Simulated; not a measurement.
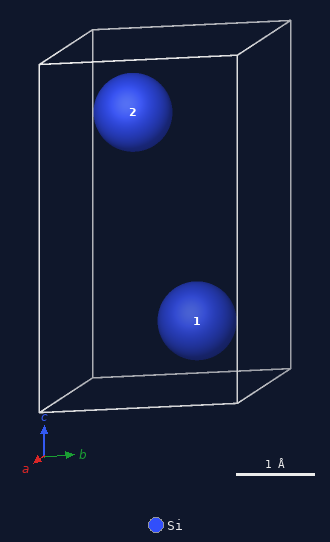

Figure 1. The input geometry (ball-and-stick view of the cell of the calculation, seen slightly off an axis; atoms are numbered from 1 in the order of the input). An atom can appear more than once, as a periodic image.

**Si: single-point calculation**

Si (2 atoms in the cell), computed with DFT r2SCAN, scalar-relativistic, plane waves, PAW, no spin polarisation.

The structure derives from a Materials Project entry. It belongs to a series of runs on one base structure; here: atom 1 moved 0.75 A. Figures and captions count atoms from 1; the log counts them from 0 in places.

## The input
```yaml
crystal:
  lattice:
    - [2.6391948715, 0.0, 0.0]
    - [-1.3195974358, 2.2856098043, 0.0]
    - [0.0, 0.0, 4.5531575356]
  atoms:
    - { symbol: Si, position: [0.2769908444, 0.6019716935, 0.1756016384] }
    - { symbol: Si, position: [0.7230091556, 0.3980283065, 0.8243983616] }
basis:
  ecutwfc: 500
kpoints:
  mp_grid: { grid: [12, 12, 8] }
hamiltonian:
  xc: r2scan
scf:
  occupations: { method: gaussian, width: 0.15 }
output:
  forces: true
  stress: true
  eigenvalues: true
  write_density: true
  write_potential: true
  elf: true
  volumetric_format: npy
```

Run on 2 threads of Intel Xeon (Sapphire Rapids), 32 GiB of memory available, shared host.

Run as:
```bash
dft run input.yaml --threads 2 --pin off --max-ram 5120MiB --backend cpu --events-out ev --progress --plain --runs-dir out
```

## The program's output
```
Engine: dft, x86_64-unknown-linux-gnu
Pseudopotentials: kind: paw
Pseudopotential: Si, paw, valence charge 4, recommended cutoff 500 eV (meta_gga), Si.paw
Functional definition: r2SCAN
  parameter k0 = 0.174
  parameter k1 = 0.065
  parameter a1 = 4.9479
  exchange = r2scan_x(k0 = k0, k1 = k1, a1 = a1)
  correlation = r2scan_c
Crystal: 2 atoms, lattice volume = 27.465 Å³
Basis set: ecut = 500 eV, 713 PW (Γ), exchange–correlation on 80×80×144 points (64 copies of the dense FFT grid, shifted against one another)
Bands: 8, of which v1, the nominal top of the filled ones, is band 4 counted from 1 (3 counted from 0)
Symmetry: 2 space group operations
Space group: P-1 (ITA 2), of the structure as read, at distance tolerance 3.0e-5 Å
k-points: 580 of 1152
Non-local potential: Si, projectors of the file, l = 0: 2, l = 1: 2, l = 2: 2
PAW form: soft (Blöchl's): semilocal exchange-correlation on the pseudo side does not see the compensation charge
PAW frozen core: Si, regenerated for the run's functional (the file was generated under x = pbe(κ = 0.804, μ = 0.2195149727645171), c = pbe(β = 0.06672455060314922))
PAW one-centre angular grid: Si, 302 points (default); XC on 160 Gauss nodes
Initial density: superposition of atomic densities (neutral atoms: chi_scale 0, normalization atom), corrected by the library's trained network
Initial wavefunctions: pseudopotential atomic-orbital guess
Functional: x = r2scan, c = r2scan; τ floored in thin density (d = 2e-4 eV/Å³)
SCF iter   1: F=—  HF=-1275.140533 eV  |F-HF|=—  |Δ(HF+E_count)|=         —  Δρ=6.56e-3  dr2=1.40e-2  dr2_τ=3.40e-2  ethr=1.77e-3  ⟨swp⟩=5.5  Hψ=40021  notcnv=0
preconditioner: auto → none  [metal: Δε(μ)=0.004 eV  Ē_g=11.585 eV  σ=0.150 eV  W_gap=0.01  n_scr=2 (ndim 8)  ℏωp=20.0 eV  f_vac=0.000  D(μ)=0.81/eV (n_scr^D=2)  sad-step TF]
SCF iter   2: F=—  HF=-1275.150339 eV  |F-HF|=—  |Δ(HF+E_count)|=   9.81e-3  Δρ=4.75e-3  dr2=6.49e-3  dr2_τ=1.49e-5  ethr=1.75e-4  ⟨swp⟩=2.2  Hψ=12166  notcnv=0  defer=23
SCF iter   3: F=—  HF=-1275.149527 eV  |F-HF|=—  |Δ(HF+E_count)|=   8.12e-4  Δρ=1.35e-3  dr2=1.55e-3  dr2_τ=7.33e-6  ethr=8.11e-5  ⟨swp⟩=2.0  Hψ=6348  notcnv=0  defer=23
SCF iter   4: F=—  HF=-1275.149221 eV  |F-HF|=—  |Δ(HF+E_count)|=   3.06e-4  Δρ=9.34e-4  dr2=1.90e-4  dr2_τ=2.08e-6  ethr=1.93e-5  ⟨swp⟩=2.2  Hψ=5847  notcnv=0  defer=23
SCF iter   5: F=—  HF=-1275.149234 eV  |F-HF|=—  |Δ(HF+E_count)|=   1.30e-5  Δρ=3.46e-4  dr2=2.90e-5  dr2_τ=1.61e-7  ethr=2.38e-6  ⟨swp⟩=1.9  Hψ=5632  notcnv=0  defer=23
SCF iter   6: F=—  HF=-1275.149244 eV  |F-HF|=—  |Δ(HF+E_count)|=   1.03e-5  Δρ=3.31e-5  dr2=3.32e-7  dr2_τ=3.37e-9  ethr=3.62e-7  ⟨swp⟩=2.5  Hψ=6702  notcnv=0  defer=24
SCF iter   7: F=-1275.149244 eV  HF=-1275.149244 eV  |F-HF|=2.98e-9  |Δ(HF+E_count)|=   9.59e-9  Δρ=6.24e-6  dr2=1.11e-8  dr2_τ=7.57e-11  ethr=1.25e-9  ⟨swp⟩=11.0  Hψ=36015  notcnv=0
SCF 1 converged in 7 iterations: F = -1275.149244 eV  dr2 = 1.11e-8
  greatest PAW one-centre occupation: 0.700 electrons in one spin orbital (limit 2), on the Si atom at site 1 (counted from 0), in its partial waves of l = 0
```

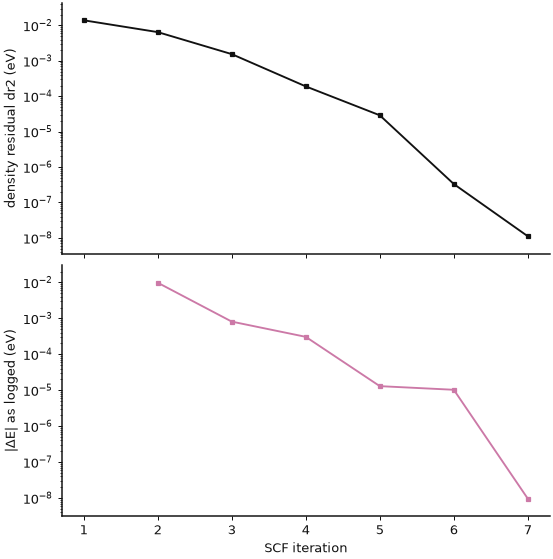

Figure 2. Convergence of the self-consistent field: density residual dr2 and size of the energy change against the SCF iteration. The residual falls at every step.

```
SCF converged after 7 iterations
Free energy (F): -1275.149244 eV
Harris-Foulkes:  -1275.149244 eV  (|F-HF|=2.98e-9)
Internal energy: -1275.140075 eV  (E = F + TS)
E sigma→0 (E₀):  -1275.144660 eV
Entropy (-TS):   -0.009169 eV (-4.584 meV/atom)
Fermi energy:    11.086510 eV
--- Per-component energies (eV) ---
  E_band       = 35.972496
  E_kinetic    = 91.315591
  E_local      = -32.809064  (includes V_loc(G=0)·N_el)
  E_nonlocal   = 51.889048
  E_hartree    = 16.140105
  E_xc         = -107.550609
  E_vxc        = -106.684225  (∫ρ·V_xc dr)
  E_paw        = -1038.727529  (= ΣΔE_a)
  E_vpaw       = -4.651805  (= ΣTr[D̂ρ^β])
  E_aug_tail   = 0.000009  (compensation charges beyond the density's cutoff)
  E_vtau       = 4.633207  (kinetic-family band-sum trace: ∫τ·v_τ [+ j·A + Jᵃ·Aᵃ] dr)
  E_ewald      = -255.244760
  E_core_change = -0.152866  (= ΣΔE_core)
  E_smearing   = -0.009169  (= −TS)
  E_closure    = -0.000000  (closes the sum)
  Σ components = -1275.149244   (vs F -1275.149244, Δ=0.00e0)
--- Forces (eV/Å), atoms counted from 1 ---
  atom   1  Si     1.20239588     0.99418883     7.09531672
  atom   2  Si    -1.20239588    -0.99418883    -7.09531672
  max |Σ_I F_I| component: 0.00e0 eV/Å
--- Stress (GPa, compression-positive) ---
       34.792548       3.750892      12.974650
        3.750892      15.762170      10.632637
       12.974650      10.632637      59.460134
  P = ⅓ Tr σ = 36.6716 GPa (366.716 kbar)
--- Band table (eV; the first three rows and the last of 580) ---
  k-point 0: bands = ["-6.0255", "2.4252", "4.6322", "18.4458", "19.9307", "20.4246", "21.1869", "21.6615"]
  k-point 1: bands = ["-5.9789", "1.7184", "5.5899", "18.4244", "19.5586", "20.3232", "20.5515", "21.5463"]
  k-point 2: bands = ["-5.8591", "0.7188", "7.3441", "17.2962", "18.6300", "20.2199", "20.5615", "21.6104"]
  k-point 579: bands = ["1.1256", "1.6439", "6.8372", "7.1582", "13.9472", "15.5881", "16.6800", "17.8610"]
```

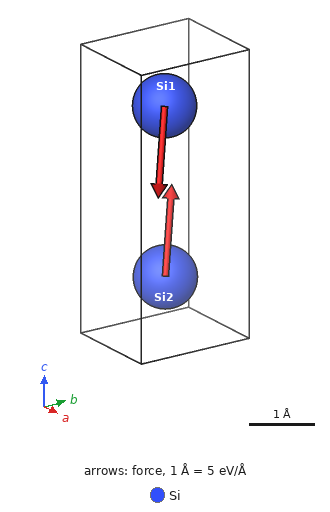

Figure 3. Forces on the atoms as red arrows (ball-and-stick view of the cell of the calculation, set on other vectors, seen slightly off an axis; atoms are numbered from 1 in the order of the input). The largest act on Si1, Si2 (7.26 eV/Å). The geometry is not a stationary point of this energy.

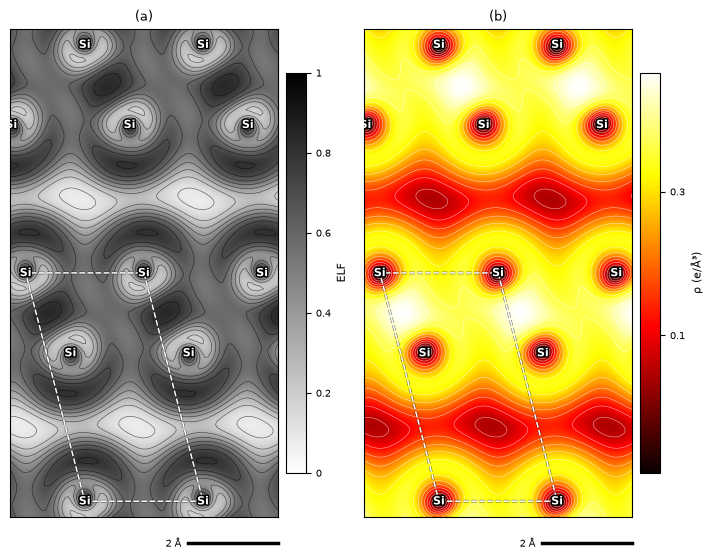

Figure 4. (a) ELF; (b) valence charge density (pseudo) on the (101) plane of the conventional cell. Away from the nuclei the density in this plane falls to 0.07 e/Å³ at its lowest. Core electrons are frozen (PAW), so the fields are smoothed inside the atomic spheres.

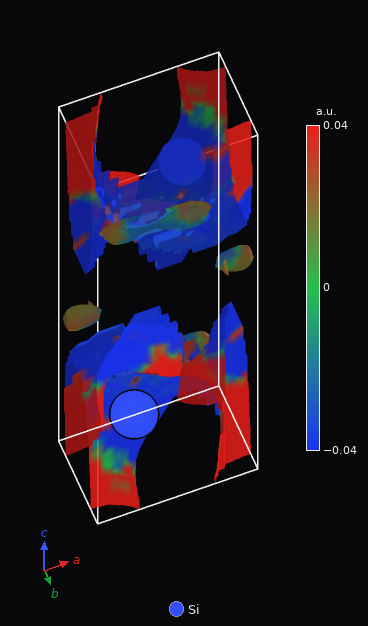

Figure 5. Non-covalent interaction (NCI) plot: the surface where the reduced density gradient is 0.5, for densities under 0.05 a.u., coloured by sign(λ₂)ρ; seen at an oblique angle. The outline is the cell set on symmetry axes.

## Results in brief

| quantity | value |
| --- | --- |
| outcome | converged |
| space group (tolerance 0.01 Å) | P-1 (2) |
| electrons treated | 8 |
| free energy | −1275.1492 eV |
| Fermi energy | 11.087 eV |
| gap on the k-point mesh | none (metallic) |
| pressure | 36.67 GPa |
| largest force (length of the vector) | 7.265 eV/Å |
| wall time | 7.3 s (CPU time 14 s) |
| peak memory | 0.56 GiB |
